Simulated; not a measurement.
# Structure of BaO

BaO, cubic, space group Fm3̄m (No. 225); a = 5.573 Å. The picture shows the structure after relaxing cell and atoms with PBE.

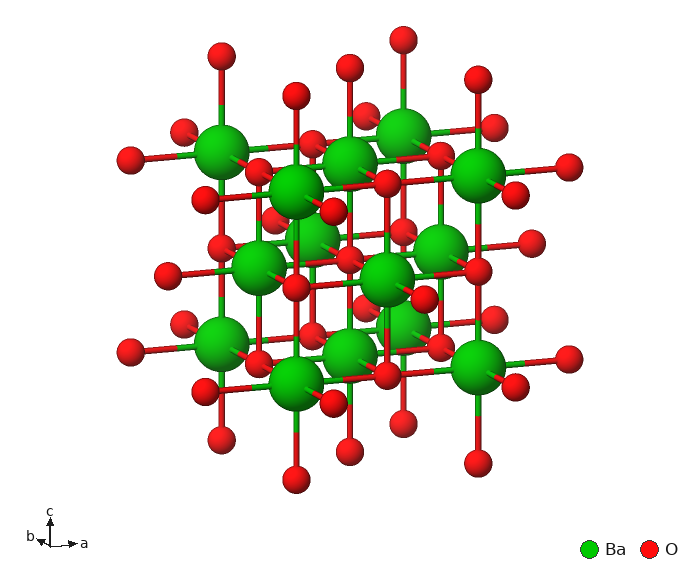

Atoms beyond the cell are drawn where they complete the neighbours of those inside.

Each Ba has six O neighbours, 2.79 Å away, at the corners of a regular octahedron. The BaO₆ octahedra share edges and corners with one another. Each O is bound to six Ba. Taken together, the bonds run through the whole crystal in three dimensions.

The conventional cell holds 4 formula units in 173.1 Å³, which makes a density of 5.88 g/cm³.

The run (cell relaxation, PBE, BaO, 2 atoms, k-mesh 8×8×8, cutoff 420 eV) took 3.3 s on 4 threads of Arm Neoverse V1, shared host.
